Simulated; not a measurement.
# Collinear magnetic orders of CrAgS2, part 2 of 2

Wanted: the moments of CrAgS2 and the energy of each order that was tried.

Plane-wave spin-polarised DFT; first run at PBE with U = 3.5 eV on Cr d; each input names its own settings.

So far. Step 2 (Run 1 (ferro +)): The run ends ferromagnetic, with moments up to 2.92 μB.

The database entry behind the starting cell differs from later determinations by our own check (c about 0.3 % short), so it need not match the best structure at ambient conditions.

## (3) Run 2 (antiferro q=(0,0,1/2) +−)

Level of this step: PBE with U = 3.5 eV on Cr d; plane-wave spin-polarised DFT, collinear, PAW, self-consistent single point; PAW set soft_1.

Wavevectors q are in fractions of the reciprocal vectors of the first cell as typed.

Now an order with opposed moments, at the same cutoff and smearing.

To compare like with like, the orbital state of the lowest run so far is carried over.

This order needs a doubled cell of 8 atoms.

Input file input.yaml:

```yaml
crystal:
  lattice:
    - [1.7487, 1.0096124157, 6.827]
    - [-1.7487, 1.0096124157, 6.827]
    - [0.0, -4.038449663, 13.654]
  atoms:
    - { symbol: Cr, position: [0.0, 0.0, 0.0], spin: 3.0 }
    - { symbol: Cr, position: [0.0, 0.0, 0.5], spin: -3.0 }
    - { symbol: Ag, position: [0.156, 0.156, 0.078] }
    - { symbol: Ag, position: [0.156, 0.156, 0.578] }
    - { symbol: S, position: [0.2713, 0.2713, 0.13565] }
    - { symbol: S, position: [0.2713, 0.2713, 0.63565] }
    - { symbol: S, position: [0.7341, 0.7341, 0.36705] }
    - { symbol: S, position: [0.7341, 0.7341, 0.86705] }
magnetization:
  spin_polarized: true
kpoints:
  mp_grid: { grid: [8, 8, 4] }
hamiltonian:
  xc: pbe
  hubbard:
    occupation_matrices:
      a0_more:
        matrix:
          - [0.9874, 0.0, 0.0, 0.0, 0.0]
          - [0.0, 0.6727, 0.0, 0.0, 0.2088]
          - [0.0, 0.0, 0.6727, 0.2088, 0.0]
          - [0.0, 0.0, 0.2088, 0.8474, 0.0]
          - [0.0, 0.2088, 0.0, 0.0, 0.8474]
      a0_less:
        matrix:
          - [0.0598, 0.0, 0.0, 0.0, 0.0]
          - [0.0, 0.2003, 0.0, 0.0, -0.0946]
          - [0.0, 0.0, 0.2003, -0.0946, 0.0]
          - [0.0, 0.0, -0.0946, 0.1307, 0.0]
          - [0.0, -0.0946, 0.0, 0.0, 0.1307]
    sites:
      - { site: 0, l: d, u_eff: 3.5, starting_ns: [{ spin: up, occupation_matrix: a0_more }, { spin: down, occupation_matrix: a0_less }] }
      - { site: 1, l: d, u_eff: 3.5, starting_ns: [{ spin: up, occupation_matrix: a0_less }, { spin: down, occupation_matrix: a0_more }] }
    projectors: ortho-atomic
  pseudopotentials: { kind: paw, paw: { folder: soft_1 } }
scf:
  occupations: { method: fermi_dirac, width: 0.05 }
  lower_state_search: "off"
checkpoint:
  write: ground.run
  compress: false
  write_wavefunctions: false
  write_every: 100000
```

Run with:

```
dft run input.yaml --threads 4 --pin off --max-ram 8192MiB --backend cpu --events-out ev --progress --plain --runs-dir out
```

Numbers of over 12 decimals in the logs are rounded to 6 here.

The program printed:

```text
[...]
Crystal: 8 atoms, lattice volume = 144.638 Å³
Basis set: ecut = 420 eV, 2823 PW (Γ)
Bands: 58, of which v1, the nominal top of the filled ones, is band 45 counted from 1 (44 counted from 0)
Symmetry: 2 space group operations
[...]
k-points: 78 of 256 (time reversal used)
[...]
Starting moments: Σ|m| = 6 μB on 2 of 8 sites
Starting magnetic order: antiferromagnet; a translation exchanges its spin sublattices: spin-degenerate at every k-point
[...]
SCF iter   1: F=—  HF=-25546.155245 eV  |F-HF|=—  |Δ(HF+E_count)|=         —  Δρ=3.68e-2 (↑3.68e-2 ↓3.68e-2)  dr2=1.91e1  dr2_m=4.53e-1  M=0.000 μB ∫|m|=7.315 μB  β_m=1.00  ethr=3.10e-3  ⟨swp⟩=6.5  Hψ=18629  notcnv=0  defer=43
[...]
SCF iter  14: F=-25544.567346 eV  HF=-25544.567346 eV  |F-HF|=2.21e-8  |Δ(HF+E_count)|=   6.05e-8  Δρ=4.21e-6 (↑4.21e-6 ↓4.21e-6)  dr2=7.64e-8  dr2_m=1.37e-8  M=0.000 μB ∫|m|=7.163 μB  ethr=1.11e-10  ⟨swp⟩=2.5  Hψ=14356  notcnv=0
SCF 1 converged in 14 iterations: F = -25544.567346 eV  dr2 = 7.64e-8
[...]
SCF converged after 14 iterations
Magnetization: 0.0000 μB (45.0000 up, 45.0000 down)
Absolute magnetization: 7.1677 μB (∫|ρ↑−ρ↓|, with the PAW one-centre terms)
[...]
Per-site moments (μB) at R_I (Å): [(2.863012, 0.984091), (-2.863012, 0.984091), (0.00022793, 0.97410196125), (-0.00022793, 0.97410196125), (-0.046406, 0.97410196125), (0.046406, 0.97410196125), (0.035071, 1.009126), (-0.035071, 1.009126)]
Free energy (F): -25544.567346 eV
[...]
Internal energy: -25544.567337 eV  (E = F + TS)
E sigma→0 (E₀):  -25544.567341 eV
Entropy (-TS):   -0.000009 eV (-0.001 meV/atom)
Fermi energy:    10.507741 eV
[...]
--- Specified on-site occupations, and those of the state reported ---
  electrons in the specified blocks: 9.4988 specified, 9.4959 found
  site 1 (l=d) ↓: largest change of an orbital's occupation 0.0300; electrons 4.0276 specified, 3.9969 found; spectral distance 0.0259
  site 0 (l=d) ↑: largest change of an orbital's occupation 0.0300; electrons 4.0276 specified, 3.9969 found; spectral distance 0.0259
[...]
Occupation matrices written to <dir>
```

Wall time 6.9 s (4 threads of AMD EPYC 9B45 (Zen 5), shared host); peak memory 1.3 GiB.

Site moment by atom:

```csv
atom,site moment (μB)
Cr1,2.86
Cr2,-2.86
Ag3,0.00
Ag4,0.00
S5,-0.05
S6,0.05
S7,0.04
S8,-0.04
```

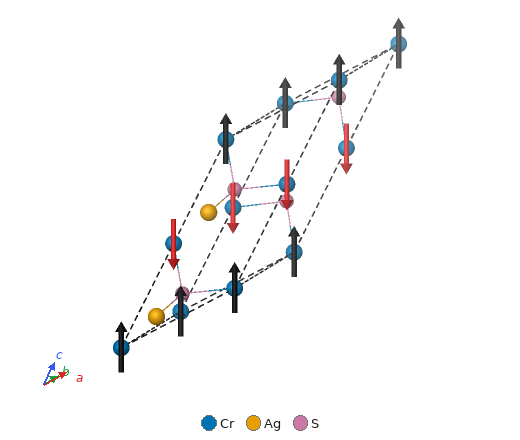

Site moment as arrows, the longest 2.86 μB. Up and down stand for the sign. Arrows give size and sign along the axis of quantisation, drawn up and down the page. The two directions have two colours. Bonds to atoms that aren't drawn are left out. Some periodic images of atoms are drawn too.

The run ends antiferromagnetic, with moments up to 2.86 μB, 8.49 meV an atom above the first run in free energy.

## (4) The states side by side

Lowest of the starts tried; no proof of the ground state. Ranking, by row:

```
             typed order        final state  order kept  energy over the lowest (meV an atom)  energy (meV a magnetic atom)  largest moment (μB)  net moment (μB a cell)  atoms
                 ferro +      ferromagnetic         yes                                     0                             0                2.923                       3      4
antiferro q=(0,0,1/2) +-  antiferromagnetic         yes                                 8.492                         33.97                2.863                       0      8
```

## (5) Outcome

* lowest state found: ferromagnetic (typed ferro +)
* largest site moment in that state: 2.92 μB
* net moment a cell in that state: 3 μB
* next state: antiferromagnetic, 34.0 meV a magnetic atom higher

Of the runs that finished, the ferromagnetic state from the start «ferro +» lies lowest, with moments up to 2.92 μB, 34 meV a magnetic atom below the next, an antiferromagnetic state. The moments on Cr change by no more than 3 % between the orders, so they keep their size. A coupling run on the lowest state with moments reads a negative rotation (-1.7 meV a cell at q = (-0.50, -0.50, -0.50) of its cell, a point of a coarse mesh), so another order, collinear or not, may lie lower; for orders in the ranking the self-consistent energies outweigh this reading.

Caveats: Only 2 distinct collinear end states were compared; further patterns, canted and longer-period orders are not in the ranking. The cell is a database entry; whether it is the phase that this substance takes at low temperature was not checked, so the results belong to this structure alone.

[Logs and program files are shortened in this print: banners, set-up blocks, solver, clock and traceback lines can be left out without a mark of their own.]

[Logs are printed without paths, hosts, clocks, repeated set-up lines and the standing remarks that a program may print on its own settings, such as how far it seeks lower states.]

[Hosts, paths, dates, database ids (printed as entryN), source tags and the programs' standing remarks are cut or masked in the printed files.]

[Where a cell is said to come from a database of computed structures, the database is the Materials Project.]
